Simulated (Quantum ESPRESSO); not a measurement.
# ZnSe (F-43m): thermal conductivity from displaced supercells

Aim: the lattice thermal conductivity of ZnSe, from forces on displaced supercells.

What experiment has found for this phase:
- thermal conductivity 19 W/m/K near room temperature (given in “Combining the AFLOW GIBBS and Elastic Libraries to efficiently and robustly screen thermo-mechanical properties of solids”, 2017, arXiv:1611.05714)

Calculated with Quantum ESPRESSO 7.5; DFT LDA, scalar-relativistic, plane waves, GBRV ultrasoft pseudopotentials.

### Step 1. Set-up

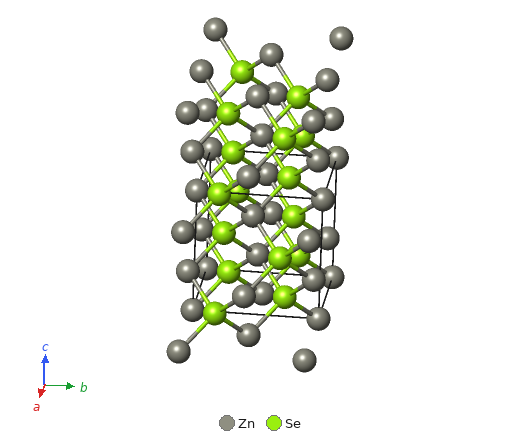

The cell as given, slightly off an axis (zinc grey, selenium green). 2×1×2 cells are drawn. This picture shows the conventional cell, with its axes. Bonds to atoms that aren't drawn are left out. Some periodic images of atoms are drawn too.

### Step 2. Probe on a coarse mesh

A cheap single point shows whether the cell is a metal or an insulator and how far it is from rest; that sets the k-mesh and the occupations of what follows.

Contents of probe.in:

```
 &control
    calculation='scf',
    prefix='x',
    outdir='./tmp',
    pseudo_dir='./pseudo',
    tprnfor=.true.,
    tstress=.true.,
    verbosity='high',
 /
 &system
    ibrav=0,
    nat=2,
    ntyp=2,
    ecutwfc=45.0,
    ecutrho=270.0,
    occupations='smearing',
    smearing='gaussian',
    degauss=0.01,
 /
 &electrons
    conv_thr=1.0d-07,
    mixing_beta=0.7,
    electron_maxstep=100,
 /
ATOMIC_SPECIES
 Zn     65.3800  Zn.upf
 Se     78.9710  Se.upf
CELL_PARAMETERS angstrom
     0.000000000    2.833800000    2.833800000
     2.833800000    0.000000000    2.833800000
     2.833800000    2.833800000    0.000000000
ATOMIC_POSITIONS crystal
 Zn     0.000000000   0.000000000   0.000000000
 Se     0.250000000   0.250000000   0.250000000
K_POINTS automatic
 6 6 6 0 0 0
```

Started as:

```console
OMP_NUM_THREADS=1 mpirun -n 8 pw.x -nk 8 -in probe.in > probe.out
```

The log of the run:

```text
Program PWSCF v.7.5

     This program is part of the open-source Quantum ESPRESSO suite
     for quantum simulation of materials; please cite
         "P. Giannozzi et al., J. Phys.:Condens. Matter 21 395502 (2009);
         "P. Giannozzi et al., J. Phys.:Condens. Matter 29 465901 (2017);
         "P. Giannozzi et al., J. Chem. Phys. 152 154105 (2020);
     in publications or presentations arising from this work. More details at

     Message from routine setup:
     using ibrav=0 with symmetry is DISCOURAGED, use correct ibrav instead

     G-vector sticks info
     --------------------
     sticks:   dense  smooth     PW     G-vecs:    dense   smooth      PW
     Sum        1069     721    211                23049    12507    2109

     Using Slab Decomposition

     bravais-lattice index     =            0
     lattice parameter (alat)  =       7.5733  a.u.
     unit-cell volume          =     307.1384 (a.u.)^3
     number of atoms/cell      =            2
     number of atomic types    =            2
     number of electrons       =        26.00
     number of Kohn-Sham states=           17
     kinetic-energy cutoff     =      45.0000  Ry
     charge density cutoff     =     270.0000  Ry
     scf convergence threshold =      1.0E-07
     mixing beta               =       0.7000
     number of iterations used =            8  plain     mixing
     Exchange-correlation= SLA  PZ   NOGX NOGC
                           (   1   1   0   0   0   0   0)

     celldm(1)=   7.573263  celldm(2)=   0.000000  celldm(3)=   0.000000
     celldm(4)=   0.000000  celldm(5)=   0.000000  celldm(6)=   0.000000

     crystal axes: (cart. coord. in units of alat)
               a(1) = (   0.000000   0.707107   0.707107 )
               a(2) = (   0.707107   0.000000   0.707107 )
               a(3) = (   0.707107   0.707107   0.000000 )

     reciprocal axes: (cart. coord. in units 2 pi/alat)
               b(1) = ( -0.707107  0.707107  0.707107 )
               b(2) = (  0.707107 -0.707107  0.707107 )
               b(3) = (  0.707107  0.707107 -0.707107 )

     PseudoPot. # 1 for Zn read from file:
     ./pseudo/Zn.upf
     Pseudo is Ultrasoft, Zval = 20.0
     Using radial grid of  943 points,  6 beta functions with:
                l(1) =   0
                l(2) =   0
                l(3) =   1
                l(4) =   1
                l(5) =   2
                l(6) =   2
     Q(r) pseudized with  8 coefficients,  rinner =    1.100   1.100   1.100
                                                       1.100   1.100

     PseudoPot. # 2 for Se read from file:
     ./pseudo/Se.upf
     Pseudo is Ultrasoft + core correction, Zval =  6.0
     Using radial grid of  877 points,  6 beta functions with:
                l(1) =   0
                l(2) =   0
                l(3) =   1
                l(4) =   1
                l(5) =   2
                l(6) =   2
     Q(r) pseudized with  8 coefficients,  rinner =    1.300   1.300   1.300
                                                       1.300   1.300

     atomic species   valence    mass     pseudopotential
     Zn               20.00    65.38000     Zn( 1.00)
     Se                6.00    78.97100     Se( 1.00)

     24 Sym. Ops. (no inversion) found

                                    s                        frac. trans.

      isym =  1     identity

 cryst.   s( 1) = (     1          0          0      )
                  (     0          1          0      )
                  (     0          0          1      )

 cart.    s( 1) = (  1.0000000 -0.0000000  0.0000000 )
                  ( -0.0000000  1.0000000  0.0000000 )
                  ( -0.0000000  0.0000000  1.0000000 )

      isym =  2     180 deg rotation - cart. axis [0,0,1]

 cryst.   s( 2) = (     0          1         -1      )
                  (     1          0         -1      )
                  (     0          0         -1      )

 cart.    s( 2) = ( -1.0000000  0.0000000  0.0000000 )
                  (  0.0000000 -1.0000000  0.0000000 )
                  (  0.0000000 -0.0000000  1.0000000 )

      isym =  3     180 deg rotation - cart. axis [0,1,0]

 cryst.   s( 3) = (     0         -1          1      )
                  (     0         -1          0      )
                  (     1         -1          0      )

 cart.    s( 3) = ( -1.0000000 -0.0000000 -0.0000000 )
                  (  0.0000000  1.0000000 -0.0000000 )
                  (  0.0000000  0.0000000 -1.0000000 )

      isym =  4     180 deg rotation - cart. axis [1,0,0]

 cryst.   s( 4) = (    -1          0          0      )
                  (    -1          0          1      )
                  (    -1          1          0      )

 cart.    s( 4) = (  1.0000000  0.0000000 -0.0000000 )
                  ( -0.0000000 -1.0000000 -0.0000000 )
                  ( -0.0000000 -0.0000000 -1.0000000 )

      isym =  5     120 deg rotation - cart. axis [-1,-1,-1]

 cryst.   s( 5) = (     0          0          1      )
[...]
cart.    s( 5) = (  0.0000000  1.0000000 -0.0000000 )
[...]
isym =  6     120 deg rotation - cart. axis [-1,1,1]

 cryst.   s( 6) = (     1         -1          0      )
[...]
cart.    s( 6) = ( -0.0000000 -1.0000000 -0.0000000 )
[...]
isym =  7     120 deg rotation - cart. axis [1,1,-1]

 cryst.   s( 7) = (    -1          1          0      )
[...]
cart.    s( 7) = ( -0.0000000  1.0000000  0.0000000 )
[...]
isym =  8     120 deg rotation - cart. axis [1,-1,1]

 cryst.   s( 8) = (     0          0         -1      )
[...]
cart.    s( 8) = (  0.0000000 -1.0000000  0.0000000 )
[...]
isym =  9     120 deg rotation - cart. axis [1,1,1]

 cryst.   s( 9) = (     0          1          0      )
[...]
cart.    s( 9) = ( -0.0000000  0.0000000  1.0000000 )
[...]
isym = 10     120 deg rotation - cart. axis [-1,1,-1]

 cryst.   s(10) = (    -1          0          1      )
[...]
cart.    s(10) = (  0.0000000 -0.0000000  1.0000000 )
[...]
isym = 11     120 deg rotation - cart. axis [1,-1,-1]

 cryst.   s(11) = (     1          0         -1      )
[...]
cart.    s(11) = (  0.0000000  0.0000000 -1.0000000 )
[...]
isym = 12     120 deg rotation - cart. axis [-1,-1,1]

 cryst.   s(12) = (     0         -1          0      )
[...]
cart.    s(12) = ( -0.0000000 -0.0000000 -1.0000000 )
[...]
1.0000   1.0000   1.0000   1.0000   1.0000   0.0000   0.0000   0.0000
     0.0000

          k = 0.2357 0.2357-0.2357 (  1561 PWs)   bands (ev):

  -118.4257 -73.0571 -73.0569 -73.0569  -6.7215  -0.5539  -0.5539  -0.4546
    -0.2556  -0.2556   1.8985   5.3477   5.3477   8.5153  12.4175  12.4175
    13.4105

     occupation numbers
     1.0000   1.0000   1.0000   1.0000   1.0000   1.0000   1.0000   1.0000
     1.0000   1.0000   1.0000   1.0000   1.0000   0.0000   0.0000   0.0000
     0.0000

          k =-0.3536-0.3536 0.3536 (  1568 PWs)   bands (ev):

  -118.4257 -73.0571 -73.0570 -73.0570  -6.4968  -0.5381  -0.5381  -0.2439
    -0.2439  -0.1053   0.7349   5.1588   5.1588   8.3779  12.3248  12.3248
    14.3738

     occupation numbers
     1.0000   1.0000   1.0000   1.0000   1.0000   1.0000   1.0000   1.0000
     1.0000   1.0000   1.0000   1.0000   1.0000   0.0000   0.0000   0.0000
     0.0000

          k = 0.2357 0.0000-0.0000 (  1551 PWs)   bands (ev):

[...]
12.8585

     occupation numbers
[...]
0.0000

          k = 0.3536 0.1179-0.1179 (  1560 PWs)   bands (ev):

[...]
13.5134

     occupation numbers
[...]
0.0000

          k =-0.2357-0.4714 0.4714 (  1567 PWs)   bands (ev):

[...]
13.8723

     occupation numbers
[...]
0.0000

          k =-0.1179-0.3536 0.3536 (  1569 PWs)   bands (ev):

[...]
13.5574

     occupation numbers
[...]
0.0000

          k = 0.0000-0.2357 0.2357 (  1558 PWs)   bands (ev):

[...]
occupation numbers
[...]
k = 0.4714 0.0000-0.0000 (  1580 PWs)   bands (ev):

[...]
occupation numbers
[...]
k =-0.1179-0.5893 0.5893 (  1582 PWs)   bands (ev):

[...]
occupation numbers
[...]
k =-0.0000-0.4714 0.4714 (  1568 PWs)   bands (ev):

[...]
occupation numbers
[...]
k =-0.7071 0.0000 0.0000 (  1588 PWs)   bands (ev):

[...]
17.1167

     occupation numbers
[...]
0.0000

          k =-0.2357-0.4714 0.7071 (  1564 PWs)   bands (ev):

[...]
15.0257

     occupation numbers
[...]
0.0000

          k =-0.1179-0.3536 0.5893 (  1566 PWs)   bands (ev):

  -118.4257 -73.0571 -73.0570 -73.0569  -6.2950  -0.5126  -0.4602  -0.2987
    -0.2675  -0.0187   1.2200   3.1512   4.1299  10.6818  11.4442  13.0249
    14.8727

     occupation numbers
     1.0000   1.0000   1.0000   1.0000   1.0000   1.0000   1.0000   1.0000
     1.0000   1.0000   1.0000   1.0000   1.0000   0.0000   0.0000   0.0000
     0.0000

          k =-0.7071 0.2357 0.0000 (  1578 PWs)   bands (ev):

  -118.4257 -73.0571 -73.0571 -73.0570  -6.2239  -0.5262  -0.4138  -0.3408
    -0.2477   0.0078   1.2537   3.3721   3.4445  10.3469  10.7161  14.1474
    14.4841

     occupation numbers
     1.0000   1.0000   1.0000   1.0000   1.0000   1.0000   1.0000   1.0000
     1.0000   1.0000   1.0000   1.0000   1.0000   0.0000   0.0000   0.0000
     0.0000

     the Fermi energy is     6.5573 ev

!    total energy              =    -504.52403001 Ry
     estimated scf accuracy    <       0.00000002 Ry
     smearing contrib. (-TS)   =      -0.00000000 Ry
     internal energy E=F+TS    =    -504.52403001 Ry

     The total energy is F=E-TS. E is the sum of the following terms:
     one-electron contribution =    -469.97346078 Ry
     hartree contribution      =     240.90984159 Ry
     xc contribution           =     -70.84592314 Ry
     ewald contribution        =    -204.61448768 Ry

     convergence has been achieved in   6 iterations

     Forces acting on atoms (cartesian axes, Ry/au):

     atom    1 type  1   force =     0.00000000    0.00000000    0.00000000
     atom    2 type  2   force =     0.00000000    0.00000000    0.00000000
     The non-local contrib.  to forces
     atom    1 type  1   force =    -0.00000000   -0.00000000    0.00000000
     atom    2 type  2   force =    -0.00000000   -0.00000000    0.00000000
     The ionic contribution  to forces
     atom    1 type  1   force =     0.00000000    0.00000000    0.00000000
     atom    2 type  2   force =     0.00000000    0.00000000   -0.00000000
     The local contribution  to forces
     atom    1 type  1   force =     0.00000000    0.00000000    0.00000000
     atom    2 type  2   force =     0.00000000    0.00000000    0.00000000
     The core correction contribution to forces
     atom    1 type  1   force =     0.00000000    0.00000000    0.00000000
     atom    2 type  2   force =     0.00000000   -0.00000000    0.00000000
     The Hubbard contrib.    to forces
     atom    1 type  1   force =     0.00000000    0.00000000    0.00000000
     atom    2 type  2   force =     0.00000000    0.00000000    0.00000000
     The SCF correction term to forces
     atom    1 type  1   force =     0.00000000    0.00000000    0.00000000
     atom    2 type  2   force =    -0.00000000   -0.00000000   -0.00000000

     Total force =     0.000000     Total SCF correction =     0.000000

     Computing stress (Cartesian axis) and pressure

          total   stress  (Ry/bohr**3)                   (kbar)     P=      -33.39
  -0.00022697   0.00000000  -0.00000000          -33.39        0.00       -0.00
   0.00000000  -0.00022697   0.00000000            0.00      -33.39        0.00
  -0.00000000   0.00000000  -0.00022697           -0.00        0.00      -33.39

     kinetic stress (kbar)  14924.32     -0.00      0.00
                               -0.00  14924.32     -0.00
                                0.00     -0.00  14924.32

     local   stress (kbar) -14744.53      0.00      0.00
                                0.00 -14744.53      0.00
                                0.00      0.00 -14744.53

     nonloc. stress (kbar)   1367.16     -0.00      0.00
                               -0.00   1367.16      0.00
                                0.00      0.00   1367.16

     hartree stress (kbar)  38461.55     -0.00     -0.00
                               -0.00  38461.55      0.00
                               -0.00      0.00  38461.55

     exc-cor stress (kbar)   4640.18      0.00      0.00
                                0.00   4640.18      0.00
                                0.00      0.00   4640.18

     corecor stress (kbar) -12015.11      0.00      0.00
                                0.00 -12015.11      0.00
                                0.00      0.00 -12015.11

     ewald   stress (kbar) -32666.95      0.00      0.00
                                0.00 -32666.95      0.00
                                0.00      0.00 -32666.95

     hubbard stress (kbar)      0.00      0.00      0.00
                                0.00      0.00      0.00
                                0.00      0.00      0.00

     DFT-D   stress (kbar)      0.00      0.00      0.00
[...]
XDM     stress (kbar)      0.00      0.00      0.00
[...]
dft-nl  stress (kbar)      0.00      0.00      0.00
                                0.00      0.00      0.00
                                0.00      0.00      0.00

     TS-vdW  stress (kbar)      0.00      0.00      0.00
                                0.00      0.00      0.00
                                0.00      0.00      0.00

     MDB     stress (kbar)      0.00      0.00      0.00
                                0.00      0.00      0.00
                                0.00      0.00      0.00

     3D-RISM stress (kbar)      0.00      0.00      0.00
                                0.00      0.00      0.00
                                0.00      0.00      0.00

     Writing all to output data dir ./tmp/x.save/ :
     XML data file, charge density, pseudopotentials, collected wavefunctions

   JOB DONE.
```

Run time: 2.5 s. Hardware: 8 MPI ranks of Arm Neoverse V1, shared host; 19 s of CPU time.

This step gave:

```
volume per atom   : 22.76 Å³
pressure          : -3.339 GPa
gap on the k-mesh : 1.021 eV
```

The start is under -3.3 GPa at this level and looks like an insulator or semiconductor on this mesh.

(Part 1 of 5 ends here.)

[Logs are printed without paths, hosts, clocks, repeated set-up lines and the standing remarks that a program may print on its own settings, such as how far it seeks lower states.]

[Hosts, paths, dates, database ids (printed as entryN), source tags and the programs' standing remarks are cut or masked in the printed files.]

[A step with changed settings may run another functional than the one named; its input shows which.]

[Of the runs on displaced cells, only some may be shown.]
